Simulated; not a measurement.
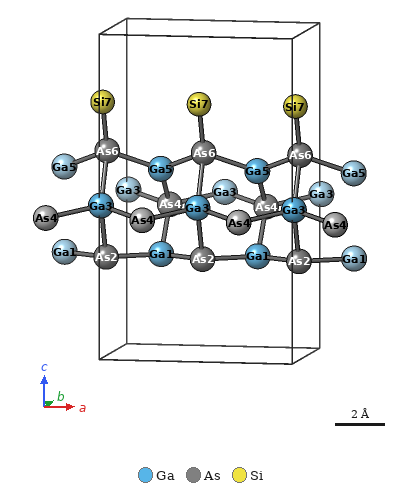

The input geometry (ball-and-stick view of the 2 × 1 repeat of the cell, with the vacuum cut short, seen slightly off an axis; neighbours outside the cell are drawn fainter; atoms are numbered from 1 in the order of the input). An atom can appear more than once, as a periodic image.

## Geometry relaxation of Ga3SiAs3 (part 1 of 2)

Ga3SiAs3 (slab, 7 atoms in the cell), computed with DFT PBE, scalar-relativistic, plane waves, PAW, PAW set soft_1, spin-polarised.

The structure derives from an entry of the Crystallography Open Database. The input holds or restrains some coordinates. Forces given for the steps count only the free coordinates. Figures and captions count atoms from 1; the log counts them from 0 in places.

### Input file
```yaml
crystal:
  lattice:
    - [4.0629609257, 0.0, 0.0]
    - [0.0, 5.7458944445, 0.0]
    - [0.0, 0.0, 19.892442258]
  atoms:
    - { symbol: Ga, position: [0.5, 0.5, 0.201081393] }
    - { symbol: As, position: [0.0, 0.25, 0.201081393] }
    - { symbol: Ga, position: [0.0, 0.0635978709, 0.3146195193] }
    - { symbol: As, position: [0.5, 0.8095619862, 0.2945554352] }
    - { symbol: Ga, position: [0.5, 0.4877934284, 0.3796180935] }
    - { symbol: As, position: [0.0, 0.2894090607, 0.421890995] }
    - { symbol: Si, position: [0.0, 1.122742394, 0.5290224805], spin: 2.0 }
basis:
  ecutwfc: 420
kpoints:
  mp_grid: { grid: [7, 5, 1] }
hamiltonian:
  xc: pbe
  pseudopotentials: { kind: paw, paw: { folder: soft_1 } }
scf:
  occupations: { method: gaussian, width: 0.05 }
output:
  forces: true
  eigenvalues: true
  populations: true
magnetization:
  spin_polarized: true
relax:
  adjacent_minimum: "off"
  f_tol: 0.025
  max_steps: 16
  constraints: [{ sites: [0, 1, 2, 3, 4, 5] }, { sites: [6], fix: xy }]
efield:
  axis: 3
  dipole_correction: true
  ramp_width: 0.04
```

Run as:
```bash
dft run input.yaml --threads 4 --pin off --max-ram 12288MiB --backend cpu --events-out ev --progress --plain --runs-dir out
```

### What the program printed
```
Engine: dft, aarch64-unknown-linux-gnu
Pseudopotentials: kind: paw
Pseudopotential: Ga, paw, valence charge 13, recommended cutoff 420 eV (normal), [file]
Pseudopotential: As, paw, valence charge 15, recommended cutoff 420 eV (normal), [file]
Pseudopotential: Si, paw, valence charge 4, recommended cutoff 420 eV (normal), [file]
Functional definition: PBE
  parameter kappa = 0.804
  parameter beta = 0.06672455060314922
  exchange = pbe_x(kappa = kappa, mu = beta*pi^2/3)
  correlation = pbe_c(beta = beta)
Crystal: 7 atoms, lattice volume = 464.396 Å³
Basis set: ecut = 420 eV, 9113 PW (Γ), exchange–correlation on 60×80×270 points (8 copies of the dense FFT grid, shifted against one another)
Bands: 54, of which v1, the nominal top of the filled ones, is band 44 counted from 1 (43 counted from 0)
Symmetry: 2 space group operations
k-points: 12 of 35 (time reversal used)
Non-local potential: Ga, projectors of the file, l = 0: 2, l = 1: 2, l = 2: 3, l = 3: 1
Non-local potential: As, projectors of the file, l = 0: 2, l = 1: 2, l = 2: 3, l = 3: 1
Non-local potential: Si, projectors of the file, l = 0: 2, l = 1: 2, l = 2: 1
PAW form: soft (Blöchl's): semilocal exchange-correlation on the pseudo side does not see the compensation charge
PAW one-centre angular grid: Ga, 590 points (default); XC on 64 Gauss nodes
PAW one-centre angular grid: As, 590 points (default); XC on 64 Gauss nodes
PAW one-centre angular grid: Si, 110 points (default); XC on 64 Gauss nodes
Initial density: superposition of atomic densities (neutral atoms: chi_scale 0, normalization atom)
Starting moments: Σ|m| = 2 μB on 1 of 7 sites
Initial wavefunctions: pseudopotential atomic-orbital guess
Functional: x = pbe(κ = 0.804, μ = 0.2195149727645171), c = pbe(β = 0.06672455060314922)
SCF iter   1: F=—  HF=-26551.067742 eV  |F-HF|=—  |Δ(HF+E_count)|=         —  Δρ=1.12e-2 (↑1.09e-2 ↓1.12e-2)  dr2=3.14e0  dr2_m=1.17e-1  M=1.145 μB ∫|m|=1.283 μB  β_m=0.30  ethr=3.10e-3  p=0.000 e·Å  D=1.37e-6 V/Å  ΔV_dip=-0.00 eV  dr2_dipole=1.28e-1  V_vac-E_F(+/−)=5.10/5.10 eV  ⟨swp⟩=7.5  Hψ=5342  notcnv=0  defer=5
efield: sawtooth ramp at fractional position 0.8451 (placed from the atoms, in the widest stretch of the axis that holds none; the zero of the levels goes with the place), width 0.0400; the density the first Hamiltonian is built on has a dipole p = 0.000 e·Å; the dipole correction subtracts the counter field D = 1.37e-6 V/Å, which shifts the + side's vacuum level by -0.00 eV against the − side's; the planar-averaged density in the ramp window peaks in size at 2.7e-6 e/Å³
preconditioner: auto → LDOS  [metal: Δε(μ)=0.021 eV  Ē_g=12.738 eV  σ=0.050 eV  W_gap=0.23  n_scr=72 (ndim 8)  ℏωp=13.1 eV  f_vac=0.545  D(μ)=3.00/eV (n_scr^D=6)]
spin=Collinear: LDOS preconditioning applied to the charge; magnetization (m = ρ↑ − ρ↓) channel mixes plain (no charge-response kernel on spin).
SCF iter   2: F=—  HF=-26550.756506 eV  |F-HF|=—  |Δ(HF+E_count)|=   3.11e-1  Δρ=8.08e-3 (↑7.73e-3 ↓8.08e-3)  dr2=1.41e0  dr2_m=6.66e-2  M=1.150 μB ∫|m|=1.262 μB  β_m=0.30  ethr=3.10e-3  p=0.000 e·Å  D=9.80e-5 V/Å  ΔV_dip=-0.00 eV  dr2_dipole=3.03e-2  V_vac-E_F(+/−)=4.88/4.88 eV  ⟨swp⟩=2.0  Hψ=1661  notcnv=0  defer=85  κ⁻¹=1.0e0(r=1)
preconditioner: auto → Resta (q_TF=auto, 2.068 Å⁻¹)  ε∞=2.0  [insulator: Δε(μ)=0.060 eV  Ē_g=12.880 eV  σ=0.050 eV  W_gap=0.55  n_scr=72 (ndim 8)  ℏωp=13.1 eV  f_vac=0.548  D(μ)=1.80/eV (n_scr^D=4)  ε∞_Penn≈2.0  vacuum switching on, ρ_ref=1.2e-2 e/Å³]
spin=Collinear: Resta preconditioning applied to the charge; magnetization (m = ρ↑ − ρ↓) channel mixes plain (no charge-response kernel on spin).
SCF iter   3: F=—  HF=-26550.541381 eV  |F-HF|=—  |Δ(HF+E_count)|=   2.15e-1  Δρ=3.80e-3 (↑3.80e-3 ↓3.47e-3)  dr2=2.24e-1  dr2_m=3.94e-2  M=1.186 μB ∫|m|=1.270 μB  β_m=0.30  ethr=1.60e-3  p=-0.050 e·Å  D=-1.94e-2 V/Å  ΔV_dip=0.39 eV  dr2_dipole=8.53e-2  V_vac-E_F(+/−)=4.61/4.22 eV  ⟨swp⟩=3.0  Hψ=1790  notcnv=0  defer=85  κ⁻¹=9.6e-2(r=2)
SCF iter   4: F=—  HF=-26550.575621 eV  |F-HF|=—  |Δ(HF+E_count)|=   3.42e-2  Δρ=3.08e-3 (↑2.35e-3 ↓3.08e-3)  dr2=1.62e-1  dr2_m=2.01e-2  M=1.209 μB ∫|m|=1.290 μB  β_m=0.30  ethr=2.54e-4  p=-0.009 e·Å  D=-3.53e-3 V/Å  ΔV_dip=0.07 eV  dr2_dipole=7.56e-2  V_vac-E_F(+/−)=4.40/4.33 eV  ⟨swp⟩=3.0  Hψ=1627  notcnv=0  defer=84  κ⁻¹=1.4e-2(r=3)
SCF iter   5: F=—  HF=-26550.589759 eV  |F-HF|=—  |Δ(HF+E_count)|=   1.41e-2  Δρ=2.09e-3 (↑2.09e-3 ↓2.01e-3)  dr2=2.15e-2  dr2_m=1.43e-2  M=1.172 μB ∫|m|=1.248 μB  β_m=0.30  ethr=1.84e-4  p=-0.037 e·Å  D=-1.45e-2 V/Å  ΔV_dip=0.29 eV  dr2_dipole=2.66e-3  V_vac-E_F(+/−)=4.53/4.24 eV  ⟨swp⟩=2.1  Hψ=1488  notcnv=0  defer=85  κ⁻¹=1.2e-2(r=4)
SCF iter   6: F=—  HF=-26550.605320 eV  |F-HF|=—  |Δ(HF+E_count)|=   1.56e-2  Δρ=1.46e-3 (↑1.46e-3 ↓1.46e-3)  dr2=3.26e-3  dr2_m=8.46e-3  M=1.172 μB ∫|m|=1.246 μB  β_m=0.30  ethr=2.44e-5  p=-0.038 e·Å  D=-1.46e-2 V/Å  ΔV_dip=0.29 eV  dr2_dipole=1.06e-4  V_vac-E_F(+/−)=4.49/4.20 eV  ⟨swp⟩=2.0  Hψ=1604  notcnv=0  defer=85  κ⁻¹=5.7e-4(r=5)
SCF iter   7: F=—  HF=-26550.614850 eV  |F-HF|=—  |Δ(HF+E_count)|=   9.53e-3  Δρ=1.11e-3 (↑1.10e-3 ↓1.11e-3)  dr2=8.58e-4  dr2_m=5.06e-3  M=1.172 μB ∫|m|=1.244 μB  β_m=1.20  ethr=3.70e-6  p=-0.037 e·Å  D=-1.43e-2 V/Å  ΔV_dip=0.28 eV  dr2_dipole=3.10e-5  V_vac-E_F(+/−)=4.46/4.18 eV  ⟨swp⟩=2.0  Hψ=1969  notcnv=0  defer=85
Mixer restart at iter 7: flushing history
spin-set hold released at iteration 7 (site moments contracting): the magnetisation degrees of freedom join the quasi-Newton model from the next iteration; the mixer history was flushed
SCF iter   8: F=—  HF=-26550.630590 eV  |F-HF|=—  |Δ(HF+E_count)|=   1.57e-2  Δρ=3.68e-4 (↑3.68e-4 ↓2.91e-4)  dr2=1.73e-3  dr2_m=2.71e-4  M=1.158 μB ∫|m|=1.234 μB  β_m=1.20  ethr=9.75e-7  p=-0.039 e·Å  D=-1.51e-2 V/Å  ΔV_dip=0.30 eV  dr2_dipole=2.20e-4  V_vac-E_F(+/−)=4.48/4.18 eV  ⟨swp⟩=3.0  Hψ=2221  notcnv=0  defer=85  κ⁻¹=1.0e0(r=1)
density mixer auto → broyden: no gap read (density of states about μ 0.61 of a free-electron gas's, 72 screened modes)
SCF iter   9: F=—  HF=-26550.631280 eV  |F-HF|=—  |Δ(HF+E_count)|=   6.89e-4  Δρ=2.47e-4 (↑1.63e-4 ↓2.47e-4)  dr2=3.53e-3  dr2_m=4.26e-5  M=1.157 μB ∫|m|=1.234 μB  β_m=1.20  ethr=9.75e-7  p=-0.034 e·Å  D=-1.32e-2 V/Å  ΔV_dip=0.26 eV  dr2_dipole=1.48e-3  V_vac-E_F(+/−)=4.46/4.19 eV  ⟨swp⟩=2.1  Hψ=1728  notcnv=0  defer=84  κ⁻¹=3.7e-1(r=2)
SCF iter  10: F=—  HF=-26550.631093 eV  |F-HF|=—  |Δ(HF+E_count)|=   1.87e-4  Δρ=1.90e-4 (↑1.90e-4 ↓1.67e-4)  dr2=9.10e-4  dr2_m=1.83e-5  M=1.158 μB ∫|m|=1.234 μB  β_m=1.20  ethr=9.75e-7  p=-0.038 e·Å  D=-1.48e-2 V/Å  ΔV_dip=0.29 eV  dr2_dipole=2.58e-5  V_vac-E_F(+/−)=4.47/4.18 eV  ⟨swp⟩=1.9  Hψ=1307  notcnv=0  defer=84  κ⁻¹=7.3e-3(r=3)
SCF iter  11: F=—  HF=-26550.630629 eV  |F-HF|=—  |Δ(HF+E_count)|=   4.64e-4  Δρ=8.43e-5 (↑6.85e-5 ↓8.43e-5)  dr2=1.66e-4  dr2_m=4.69e-6  M=1.158 μB ∫|m|=1.235 μB  β_m=1.20  ethr=9.75e-7  p=-0.038 e·Å  D=-1.46e-2 V/Å  ΔV_dip=0.29 eV  dr2_dipole=4.83e-7  V_vac-E_F(+/−)=4.47/4.18 eV  ⟨swp⟩=2.0  Hψ=1516  notcnv=0  defer=84  κ⁻¹=4.3e-3(r=4)
SCF iter  12: F=—  HF=-26550.630601 eV  |F-HF|=—  |Δ(HF+E_count)|=   2.88e-5  Δρ=4.24e-5 (↑4.24e-5 ↓3.43e-5)  dr2=1.61e-5  dr2_m=4.10e-6  M=1.161 μB ∫|m|=1.237 μB  β_m=1.20  ethr=1.89e-7  p=-0.038 e·Å  D=-1.47e-2 V/Å  ΔV_dip=0.29 eV  dr2_dipole=3.29e-6  V_vac-E_F(+/−)=4.47/4.18 eV  ⟨swp⟩=2.0  Hψ=1511  notcnv=0  defer=84  κ⁻¹=1.2e-3(r=5)
SCF iter  13: F=—  HF=-26550.630623 eV  |F-HF|=—  |Δ(HF+E_count)|=   2.27e-5  Δρ=1.72e-5 (↑1.72e-5 ↓1.65e-5)  dr2=5.22e-6  dr2_m=7.16e-8  M=1.162 μB ∫|m|=1.239 μB  β_m=1.20  ethr=1.78e-8  p=-0.038 e·Å  D=-1.48e-2 V/Å  ΔV_dip=0.29 eV  dr2_dipole=3.02e-7  V_vac-E_F(+/−)=4.47/4.18 eV  ⟨swp⟩=15.0  Hψ=5885  notcnv=0  κ⁻¹=1.6e-4(r=6)
SCF iter  14: F=-26550.630627 eV  HF=-26550.630626 eV  |F-HF|=1.12e-6  |Δ(HF+E_count)|=   2.32e-6  Δρ=9.61e-6 (↑9.18e-6 ↓9.61e-6)  dr2=1.49e-6  dr2_m=2.68e-8  M=1.162 μB ∫|m|=1.239 μB  ethr=5.93e-9  p=-0.038 e·Å  D=-1.48e-2 V/Å  ΔV_dip=0.29 eV  dr2_dipole=9.01e-8  V_vac-E_F(+/−)=4.47/4.18 eV  ⟨swp⟩=6.6  Hψ=4424  notcnv=0
SCF 1 converged in 14 iterations: F = -26550.630627 eV  dr2 = 1.49e-6
  greatest PAW one-centre occupation: 0.999 electrons in one spin orbital (limit 2), on the As atom at site 5 (counted from 0), in its partial waves of l = 2
relax step   1: F+E_penalty+E_count = -26550.63062667 eV  Δ(F+E_penalty+E_count) = +0.000e0 eV  max|allowed force component| = 9.499e-2 eV/Å  Δτ_max = 0.0000 Å  (14 SCF iters, dr2 threshold 1.56e-5 eV, accepted)
Initial density: handed on by an earlier stage of this run
Starting moments: Σ|m| = 2 μB on 1 of 7 sites; this step starts from the density that it was given
Initial wavefunctions: those handed on with the density
iter 1 solved again at ethr=4.41e-7 eV; its pass at ethr=3.10e-3 eV (dr2=3.88e-4 eV) is discarded
SCF iter   1: F=—  HF=-26550.631183 eV  |F-HF|=—  |Δ(HF+E_count)|=         —  Δρ=9.97e-5 (↑6.96e-5 ↓9.97e-5)  dr2=4.02e-4  dr2_m=1.62e-5  M=1.164 μB ∫|m|=1.240 μB  β_m=1.20  ethr=4.41e-7  p=-0.038 e·Å  D=-1.48e-2 V/Å  ΔV_dip=0.29 eV  dr2_dipole=1.60e-4  V_vac-E_F(+/−)=4.47/4.17 eV  ⟨swp⟩=2.0  Hψ=3438  notcnv=0  defer=74
efield: sawtooth ramp at fractional position 0.8451 (handed on by an earlier solve), width 0.0400; the density the first Hamiltonian is built on has a dipole p = -0.038 e·Å; the dipole correction subtracts the counter field D = -1.48e-2 V/Å, which shifts the + side's vacuum level by +0.29 eV against the − side's; the planar-averaged density in the ramp window peaks in size at 3.4e-6 e/Å³
preconditioner: auto → LDOS  [metal: Δε(μ)=0.015 eV  Ē_g=12.956 eV  σ=0.050 eV  W_gap=0.17  n_scr=72 (ndim 8)  ℏωp=13.1 eV  f_vac=0.562  D(μ)=1.90/eV (n_scr^D=4)]
spin=Collinear: LDOS preconditioning applied to the charge; magnetization (m = ρ↑ − ρ↓) channel mixes plain (no charge-response kernel on spin).
SCF iter   2: F=—  HF=-26550.631215 eV  |F-HF|=—  |Δ(HF+E_count)|=   3.24e-5  Δρ=4.36e-5 (↑3.65e-5 ↓4.36e-5)  dr2=1.51e-4  dr2_m=7.12e-7  M=1.165 μB ∫|m|=1.241 μB  β_m=0.38  ethr=4.41e-7  p=-0.038 e·Å  D=-1.47e-2 V/Å  ΔV_dip=0.29 eV  dr2_dipole=6.25e-5  V_vac-E_F(+/−)=4.47/4.17 eV  ⟨swp⟩=2.0  Hψ=1458  notcnv=0  defer=74
density mixer auto → msr1: a metal under ldos (density of states about μ 0.61 of a free-electron gas's, 72 screened modes)
SCF iter   3: F=—  HF=-26550.631183 eV  |F-HF|=—  |Δ(HF+E_count)|=   3.23e-5  Δρ=4.32e-5 (↑4.32e-5 ↓3.96e-5)  dr2=6.37e-6  dr2_m=6.62e-6  M=1.166 μB ∫|m|=1.242 μB  β_m=0.68  ethr=1.72e-7  p=-0.037 e·Å  D=-1.44e-2 V/Å  ΔV_dip=0.29 eV  dr2_dipole=1.86e-6  V_vac-E_F(+/−)=4.46/4.18 eV  ⟨swp⟩=2.0  Hψ=1490  notcnv=0  defer=74
SCF iter   4: F=—  HF=-26550.631237 eV  |F-HF|=—  |Δ(HF+E_count)|=   5.36e-5  Δρ=6.39e-6 (↑6.39e-6 ↓5.33e-6)  dr2=1.28e-6  dr2_m=1.08e-7  M=1.165 μB ∫|m|=1.242 μB  β_m=0.72  ethr=7.24e-9  p=-0.037 e·Å  D=-1.44e-2 V/Å  ΔV_dip=0.29 eV  dr2_dipole=5.31e-7  V_vac-E_F(+/−)=4.46/4.18 eV  ⟨swp⟩=2.7  Hψ=1660  notcnv=0  defer=74
SCF iter   5: F=—  HF=-26550.631237 eV  |F-HF|=—  |Δ(HF+E_count)|=   4.53e-7  Δρ=3.70e-6 (↑3.70e-6 ↓2.59e-6)  dr2=3.84e-7  dr2_m=3.05e-8  M=1.165 μB ∫|m|=1.242 μB  β_m=0.77  ethr=1.45e-9  p=-0.037 e·Å  D=-1.44e-2 V/Å  ΔV_dip=0.29 eV  dr2_dipole=1.62e-7  V_vac-E_F(+/−)=4.46/4.18 eV  ⟨swp⟩=2.3  Hψ=2264  notcnv=0  defer=74
iter 6 did not close the SCF: its close was put off for a magnetic moment that had not settled (scf_convergence_deferred on its scf_iter line)
SCF iter   6: F=-26550.631237 eV  HF=-26550.631237 eV  |F-HF|=4.47e-8  |Δ(HF+E_count)|=   1.28e-7  Δρ=1.47e-6 (↑1.47e-6 ↓1.15e-6)  dr2=4.67e-8  dr2_m=3.27e-9  M=1.166 μB ∫|m|=1.242 μB  β_m=0.68  ethr=1.14e-10  p=-0.037 e·Å  D=-1.44e-2 V/Å  ΔV_dip=0.29 eV  dr2_dipole=8.18e-9  V_vac-E_F(+/−)=4.46/4.18 eV  ⟨swp⟩=9.2  Hψ=5786  notcnv=0
iter 7 did not close the SCF: its close was put off for a magnetic moment that had not settled (scf_convergence_deferred on its scf_iter line)
SCF iter   7: F=-26550.631237 eV  HF=-26550.631237 eV  |F-HF|=3.31e-10  |Δ(HF+E_count)|=   4.43e-9  Δρ=5.66e-7 (↑5.66e-7 ↓5.21e-7)  dr2=2.14e-9  dr2_m=9.24e-10  M=1.166 μB ∫|m|=1.242 μB  β_m=0.67  ethr=5.31e-11  p=-0.037 e·Å  D=-1.44e-2 V/Å  ΔV_dip=0.29 eV  dr2_dipole=3.50e-11  V_vac-E_F(+/−)=4.46/4.18 eV  ⟨swp⟩=2.9  Hψ=4624  notcnv=0
iter 8 did not close the SCF: its close was put off for a magnetic moment that had not settled (scf_convergence_deferred on its scf_iter line)
SCF iter   8: F=-26550.631237 eV  HF=-26550.631237 eV  |F-HF|=4.80e-10  |Δ(HF+E_count)|=   2.55e-9  Δρ=2.94e-7 (↑2.75e-7 ↓2.94e-7)  dr2=4.58e-10  dr2_m=2.68e-10  M=1.166 μB ∫|m|=1.242 μB  β_m=0.69  ethr=2.43e-12  p=-0.037 e·Å  D=-1.44e-2 V/Å  ΔV_dip=0.29 eV  dr2_dipole=5.32e-12  V_vac-E_F(+/−)=4.46/4.18 eV  ⟨swp⟩=1.8  Hψ=3904  notcnv=0
SCF iter   9: F=-26550.631237 eV  HF=-26550.631237 eV  |F-HF|=9.82e-11  |Δ(HF+E_count)|=   1.06e-9  Δρ=1.18e-7 (↑1.18e-7 ↓1.04e-7)  dr2=1.09e-10  dr2_m=3.93e-11  M=1.166 μB ∫|m|=1.242 μB  ethr=1.00e-12  p=-0.037 e·Å  D=-1.44e-2 V/Å  ΔV_dip=0.29 eV  dr2_dipole=1.23e-11  V_vac-E_F(+/−)=4.46/4.18 eV  ⟨swp⟩=1.9  Hψ=4091  notcnv=0
SCF 2 converged in 9 iterations: F = -26550.631237 eV  dr2 = 1.09e-10
relax step   2: F+E_penalty+E_count = -26550.63123710 eV  Δ(F+E_penalty+E_count) = -6.104e-4 eV  max|allowed force component| = 3.350e-2 eV/Å  Δτ_max = 0.0095 Å  (9 SCF iters, accepted)
```

Cost: a run of the PBE relaxation behind this (7 atoms in its input) took 70 s (wall time) on 4 threads of Arm Neoverse V1, with a peak memory of 1.2 GiB. The host was shared with other jobs. The program was a development build.
